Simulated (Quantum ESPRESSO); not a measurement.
**Angle-resolved view of monolayer InCl**

Wanted: the bands by layer, the work function or ionisation potential, and valence spectra of monolayer InCl.

Method: DFT, PBEsol, plane waves, ultrasoft GBRV pseudopotentials, scalar-relativistic, in the first sound run; inputs show where later runs differ, in Quantum ESPRESSO 7.5.

## (1) The starting structure

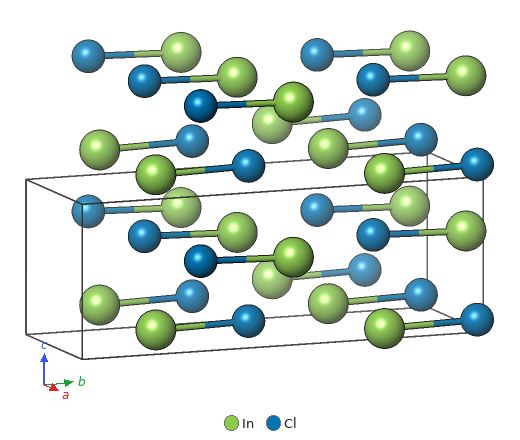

Start, viewed slightly off an axis; indium green, chlorine blue. 2×1×2 cells are drawn. This picture shows the conventional cell, with its axes. Some periodic images of atoms are drawn too.

## (2) The crystal that the slab is cut from

The crystal itself, as given and without relaxation, is the reference for what the surface changes.

scf.in

```
&control
  calculation = 'scf'
  prefix = 'pes'
  outdir = './tmp'
  pseudo_dir = './pp'
  tprnfor = .true.
  tstress = .true.
/
&system
  ibrav = 0
  nat = 4
  ntyp = 2
  ecutwfc = 40.0
  ecutrho = 200.0
  occupations = 'smearing'
  nbnd = 24
  smearing = 'fd'
  degauss = 0.00147
/
&electrons
  conv_thr = 4e-09
  mixing_beta = 0.5
  electron_maxstep = 120
/
ATOMIC_SPECIES
In 114.8180 in_pbesol_v1.4.uspp.F.UPF
Cl 35.4500 cl_pbesol_v1.4.uspp.F.UPF
CELL_PARAMETERS angstrom
 2.205718000 -6.219938000 0.000000000
 2.205718000 6.219938000 0.000000000
 0.000000000 0.000000000 4.544146000
ATOMIC_POSITIONS crystal
In 0.613621000 0.386379000 0.750097000
In 0.386379000 0.613621000 0.250097000
Cl 0.844461000 0.155539000 0.765903000
Cl 0.155539000 0.844461000 0.265903000
K_POINTS automatic
6 6 6 0 0 0
```

Launch:

```console
> OMP_NUM_THREADS=1 mpirun -n 8 pw.x -nk 8 -in scf.in > scf.out
```

Output:

```text
Program PWSCF v.7.5 starts

     This program is part of the open-source Quantum ESPRESSO suite
     for quantum simulation of materials; please cite
         "P. Giannozzi et al., J. Phys.:Condens. Matter 21 395502 (2009);
         "P. Giannozzi et al., J. Phys.:Condens. Matter 29 465901 (2017);
         "P. Giannozzi et al., J. Chem. Phys. 152 154105 (2020);
          URL
     in publications or presentations arising from this work. More details at

     Parallel version (MPI & OpenMP), running on       8 processor cores
     Number of MPI processes:                 8
     Threads/MPI process:                     1

     MPI processes distributed on     1 nodes
     254414 MiB available memory on the printing compute node when the environment starts

     Current dimensions of program PWSCF are:
     Max number of different atomic species (ntypx) = 10
     Max number of k-points (npk) =  40000
     Max angular momentum in pseudopotentials (lmaxx) =  4
     Message from routine setup:
     using ibrav=0 with symmetry is DISCOURAGED, use correct ibrav instead

     K-points division:     npool     =       8
     Subspace diagonalization in iterative solution of the eigenvalue problem:
     a serial algorithm will be used

     G-vector sticks info
     --------------------
     sticks:   dense  smooth     PW     G-vecs:    dense   smooth      PW
     Sum        1551    1255    403                40189    28837    5225

     Using Slab Decomposition

     bravais-lattice index     =            0
     lattice parameter (alat)  =      12.4712  a.u.
     unit-cell volume          =     841.4240 (a.u.)^3
     number of atoms/cell      =            4
     number of atomic types    =            2
     number of electrons       =        40.00
     number of Kohn-Sham states=           24
     kinetic-energy cutoff     =      40.0000  Ry
     charge density cutoff     =     200.0000  Ry
     scf convergence threshold =      4.0E-09
     mixing beta               =       0.5000
     number of iterations used =            8  plain     mixing
     Exchange-correlation= SLA  PW   PSX  PSC
                           (   1   4  10   8   0   0   0)

     celldm(1)=  12.471165  celldm(2)=   0.000000  celldm(3)=   0.000000
     celldm(4)=   0.000000  celldm(5)=   0.000000  celldm(6)=   0.000000

     crystal axes: (cart. coord. in units of alat)
               a(1) = (   0.334227  -0.942493   0.000000 )
               a(2) = (   0.334227   0.942493   0.000000 )
               a(3) = (   0.000000   0.000000   0.688564 )

     reciprocal axes: (cart. coord. in units 2 pi/alat)
               b(1) = (  1.495988 -0.530508  0.000000 )
               b(2) = (  1.495988  0.530508 -0.000000 )
               b(3) = ( -0.000000  0.000000  1.452298 )

     PseudoPot. # 1 for In read from file:
     ./pp/in_pbesol_v1.4.uspp.F.UPF
     Pseudo is Ultrasoft + core correction, Zval = 13.0
     Generated by new atomic code, or converted to UPF format
     Using radial grid of  889 points,  6 beta functions with:
                l(1) =   0
                l(2) =   0
                l(3) =   1
                l(4) =   1
                l(5) =   2
                l(6) =   2
     Q(r) pseudized with  6 coefficients,  rinner =    1.400   1.400   1.400
                                                       1.400   1.400

     PseudoPot. # 2 for Cl read from file:
     ./pp/cl_pbesol_v1.4.uspp.F.UPF
     Pseudo is Ultrasoft + core correction, Zval =  7.0
     Generated by new atomic code, or converted to UPF format
     Using radial grid of  909 points,  6 beta functions with:
                l(1) =   0
                l(2) =   0
                l(3) =   1
                l(4) =   1
                l(5) =   2
                l(6) =   2
     Q(r) pseudized with  8 coefficients,  rinner =    1.300   1.300   1.300
                                                       1.300   1.300

     atomic species   valence    mass     pseudopotential
     In               13.00   114.81800     In( 1.00)
     Cl                7.00    35.45000     Cl( 1.00)

      4 Sym. Ops. (no inversion) found ( 2 have fractional translation)

   Cartesian axes

     site n.     atom                  positions (alat units)
         1        In     tau(   1) = (   0.3342272  -0.2141739   0.5164896  )
         2        In     tau(   2) = (   0.3342272   0.2141739   0.1722077  )
         3        Cl     tau(   3) = (   0.3342272  -0.6493038   0.5273730  )
         4        Cl     tau(   4) = (   0.3342272   0.6493038   0.1830912  )

     number of k points=    52  Fermi-Dirac smearing, width (Ry)=  0.0015
                       cart. coord. in units 2pi/alat
        k(    1) = (   0.0000000   0.0000000   0.0000000), wk =   0.0092593
        k(    2) = (   0.0000000   0.0000000   0.2420497), wk =   0.0185185
        k(    3) = (   0.0000000   0.0000000   0.4840995), wk =   0.0185185
        k(    4) = (   0.0000000   0.0000000  -0.7261492), wk =   0.0092593
        k(    5) = (   0.2493314   0.0884180   0.0000000), wk =   0.0370370
        k(    6) = (   0.2493314   0.0884180   0.2420497), wk =   0.0740741
        k(    7) = (   0.2493314   0.0884180   0.4840995), wk =   0.0740741
        k(    8) = (   0.2493314   0.0884180  -0.7261492), wk =   0.0370370
        k(    9) = (   0.4986627   0.1768361   0.0000000), wk =   0.0370370
        k(   10) = (   0.4986627   0.1768361   0.2420497), wk =   0.0740741
        k(   11) = (   0.4986627   0.1768361   0.4840995), wk =   0.0740741
        k(   12) = (   0.4986627   0.1768361  -0.7261492), wk =   0.0370370
        k(   13) = (  -0.7479941  -0.2652541   0.0000000), wk =   0.0185185
        k(   14) = (  -0.7479941  -0.2652541   0.2420497), wk =   0.0370370
        k(   15) = (  -0.7479941  -0.2652541   0.4840995), wk =   0.0370370
        k(   16) = (  -0.7479941  -0.2652541  -0.7261492), wk =   0.0185185
[...]
k(   45) = (  -0.0000000  -0.3536721   0.0000000), wk =   0.0185185
        k(   46) = (  -0.0000000  -0.3536721   0.2420497), wk =   0.0370370
        k(   47) = (  -0.0000000  -0.3536721   0.4840995), wk =   0.0370370
        k(   48) = (  -0.0000000  -0.3536721  -0.7261492), wk =   0.0185185
        k(   49) = (  -1.4959882   0.0000000   0.0000000), wk =   0.0092593
        k(   50) = (  -1.4959882   0.0000000   0.2420497), wk =   0.0185185
        k(   51) = (  -1.4959882   0.0000000   0.4840995), wk =   0.0185185
        k(   52) = (  -1.4959882   0.0000000  -0.7261492), wk =   0.0092593

     Dense  grid:    40189 G-vectors     FFT dimensions: (  60,  60,  40)

[...]
1.2733   1.7260   1.7907   3.3383   7.8440   8.7049   8.7695   9.4794

          k = 0.0000 0.0000 0.2420 (  3599 PWs)   bands (ev):

   -10.4055 -10.2683  -9.3401  -9.3356  -9.3111  -9.3064  -9.2994  -9.2808
    -9.2721  -9.2708  -9.2277  -9.0909  -0.0376   0.0098   0.4912   1.3381
     1.3551   1.7610   2.1674   3.4360   7.6610   8.0236   8.5473   9.1556

          k = 0.0000 0.0000 0.4841 (  3585 PWs)   bands (ev):

   -10.3367 -10.2579  -9.3361  -9.3320  -9.3144  -9.3103  -9.2980  -9.2743
    -9.2723  -9.2687  -9.2254  -9.1396  -0.4658  -0.4466   0.7843   1.4439
     1.5536   1.8061   2.8362   3.6140   6.7039   7.6925   8.2192   8.4762

          k = 0.0000 0.0000-0.7261 (  3622 PWs)   bands (ev):

   -10.2768 -10.2768  -9.3320  -9.3320  -9.3166  -9.3166  -9.2836  -9.2836
    -9.2702  -9.2702  -9.1939  -9.1939  -0.6327  -0.6327   1.1838   1.1838
     1.7435   1.7435   3.4308   3.4308   6.7193   6.7193   8.2794   8.2795

          k = 0.2493 0.0884 0.0000 (  3600 PWs)   bands (ev):

   -10.4009 -10.2642  -9.3396  -9.3311  -9.3133  -9.3051  -9.2928  -9.2906
    -9.2730  -9.2718  -9.2256  -9.0947  -0.3093   0.1505   0.6377   1.1329
     1.5112   1.8066   2.2514   3.4752   7.0671   8.3955   8.6775   9.0246

          k = 0.2493 0.0884 0.2420 (  3599 PWs)   bands (ev):

   -10.3802 -10.2626  -9.3383  -9.3292  -9.3125  -9.3032  -9.3001  -9.2806
[...]
k = 0.2493 0.0884 0.4841 (  3603 PWs)   bands (ev):

[...]
k = 0.2493 0.0884-0.7261 (  3610 PWs)   bands (ev):

[...]
k = 0.4987 0.1768 0.0000 (  3600 PWs)   bands (ev):

[...]
k = 0.4987 0.1768 0.2420 (  3598 PWs)   bands (ev):

[...]
k = 0.4987 0.1768 0.4841 (  3584 PWs)   bands (ev):

[...]
k = 0.4987 0.1768-0.7261 (  3578 PWs)   bands (ev):

[...]
k =-0.7480-0.2653 0.0000 (  3612 PWs)   bands (ev):

[...]
k =-0.7480-0.2653 0.2420 (  3602 PWs)   bands (ev):

[...]
k =-0.7480-0.2653 0.4841 (  3574 PWs)   bands (ev):

[...]
k =-0.7480-0.2653-0.7261 (  3584 PWs)   bands (ev):

[...]
k = 0.4987 0.0000 0.0000 (  3593 PWs)   bands (ev):

[...]
k = 0.4987 0.0000 0.2420 (  3604 PWs)   bands (ev):

[...]
k = 0.4987 0.0000 0.4841 (  3597 PWs)   bands (ev):

[...]
k = 0.4987 0.0000-0.7261 (  3594 PWs)   bands (ev):

[...]
k = 0.7480 0.0884 0.0000 (  3593 PWs)   bands (ev):

[...]
k = 0.7480 0.0884 0.2420 (  3594 PWs)   bands (ev):

[...]
k = 0.7480 0.0884 0.4841 (  3587 PWs)   bands (ev):

[...]
k = 0.7480 0.0884-0.7261 (  3576 PWs)   bands (ev):

[...]
k =-0.4987-0.3537 0.0000 (  3594 PWs)   bands (ev):

[...]
k =-0.4987-0.3537 0.2420 (  3596 PWs)   bands (ev):

[...]
k =-0.4987-0.3537 0.4841 (  3582 PWs)   bands (ev):

[...]
k =-0.4987-0.3537-0.7261 (  3588 PWs)   bands (ev):

[...]
k =-0.2493-0.2653 0.0000 (  3595 PWs)   bands (ev):

[...]
k =-0.2493-0.2653 0.2420 (  3602 PWs)   bands (ev):

[...]
k =-0.2493-0.2653 0.4841 (  3599 PWs)   bands (ev):

[...]
k =-0.2493-0.2653-0.7261 (  3608 PWs)   bands (ev):

[...]
k = 0.0000-0.1768 0.0000 (  3611 PWs)   bands (ev):

[...]
k = 0.0000-0.1768 0.2420 (  3608 PWs)   bands (ev):

[...]
k = 0.0000-0.1768 0.4841 (  3602 PWs)   bands (ev):

[...]
k = 0.0000-0.1768-0.7261 (  3610 PWs)   bands (ev):

[...]
k = 0.9973 0.0000 0.0000 (  3626 PWs)   bands (ev):

[...]
k = 0.9973 0.0000 0.2420 (  3603 PWs)   bands (ev):

[...]
k = 0.9973 0.0000 0.4841 (  3578 PWs)   bands (ev):

[...]
k = 0.9973 0.0000-0.7261 (  3586 PWs)   bands (ev):

[...]
k =-0.2493-0.4421 0.0000 (  3591 PWs)   bands (ev):

[...]
k =-0.2493-0.4421 0.2420 (  3592 PWs)   bands (ev):

[...]
k =-0.2493-0.4421 0.4841 (  3595 PWs)   bands (ev):

[...]
k =-0.2493-0.4421-0.7261 (  3584 PWs)   bands (ev):

[...]
k =-0.0000-0.3537 0.0000 (  3582 PWs)   bands (ev):

[...]
k =-0.0000-0.3537 0.2420 (  3590 PWs)   bands (ev):

[...]
k =-0.0000-0.3537 0.4841 (  3606 PWs)   bands (ev):

[...]
k =-0.0000-0.3537-0.7261 (  3614 PWs)   bands (ev):

[...]
k =-1.4960 0.0000 0.0000 (  3580 PWs)   bands (ev):

[...]
k =-1.4960 0.0000 0.2420 (  3590 PWs)   bands (ev):

[...]
-9.2866  -9.2632  -9.2426  -9.1251  -0.9464   0.0631   1.2359   1.3009
     1.6680   1.8612   3.0008   3.2149   6.7821   6.8350   9.1953   9.3417

          k =-1.4960 0.0000 0.4841 (  3606 PWs)   bands (ev):

   -10.3043 -10.2526  -9.3227  -9.3184  -9.3103  -9.3026  -9.3012  -9.2861
    -9.2717  -9.2688  -9.2568  -9.1780  -1.0449  -0.5524   1.4715   1.6126
     1.7614   1.8510   3.1204   3.9199   5.6904   6.8674   8.6928   8.7856

          k =-1.4960 0.0000-0.7261 (  3616 PWs)   bands (ev):

   -10.2589 -10.2589  -9.3160  -9.3160  -9.3093  -9.3093  -9.2774  -9.2774
    -9.2759  -9.2759  -9.2381  -9.2381  -0.9478  -0.9478   1.7198   1.7198
     1.8014   1.8014   3.5649   3.5649   6.1209   6.1209   8.5600   8.5600

     the Fermi energy is     5.2356 ev

!    total energy              =    -332.99507158 Ry
     estimated scf accuracy    <          3.2E-09 Ry
     smearing contrib. (-TS)   =      -0.00000000 Ry
     internal energy E=F+TS    =    -332.99507158 Ry

     The total energy is F=E-TS. E is the sum of the following terms:
     one-electron contribution =    -125.49858831 Ry
     hartree contribution      =      86.48794518 Ry
     xc contribution           =     -93.19913183 Ry
     ewald contribution        =    -200.78529661 Ry

     convergence has been achieved in   9 iterations

     negative rho (up, down):  2.952E-02 0.000E+00

     Forces acting on atoms (cartesian axes, Ry/au):

     atom    1 type  1   force =     0.00000000   -0.00480072   -0.00018711
     atom    2 type  1   force =    -0.00000000    0.00480072   -0.00018711
     atom    3 type  2   force =     0.00000000    0.00262025    0.00018711
     atom    4 type  2   force =     0.00000000   -0.00262025    0.00018711

     Total force =     0.007744     Total SCF correction =     0.000255

     Computing stress (Cartesian axis) and pressure

     negative rho (up, down):  2.952E-02 0.000E+00
          total   stress  (Ry/bohr**3)                   (kbar)     P=      -25.65
  -0.00016774  -0.00000000   0.00000000          -24.68       -0.00        0.00
  -0.00000000  -0.00017393   0.00000000           -0.00      -25.59        0.00
   0.00000000   0.00000000  -0.00018144            0.00        0.00      -26.69

     XML data file, charge density, pseudopotentials, collected wavefunctions

     Called by init_run:

     Called by electrons:

     Called by c_bands:

     Called by *egterg:

     Called by h_psi:
                                        0.00s GPU  (     266 calls)

     General routines

     Parallel routines

=------------------------------------------------------------------------------=
   JOB DONE.
=------------------------------------------------------------------------------=
```

Wall time 14 s (8 MPI ranks of Arm Neoverse V2, shared host).

This step gave:

* free energy: -4530.6288 eV
* Fermi energy: 5.236 eV
* pressure: -2.565 GPa
* gap on the k-mesh: 1.390 eV

At this level the gap is 1.39 eV on the k-mesh of the self-consistent run, which can miss the band edges.

(Continued in part 2 of 7.)

[Logs are printed without paths, hosts, clocks, repeated set-up lines and the standing remarks that a program may print on its own settings, such as how far it seeks lower states.]

[Hosts, paths, dates, database ids (printed as entryN), source tags and the programs' standing remarks are cut or masked in the printed files.]

[Maps of the electrostatic potential energy from the unnamed code leave out the sawtooth potential of an applied field or a dipole correction, so their vacuum need not be flat; work functions include it.]
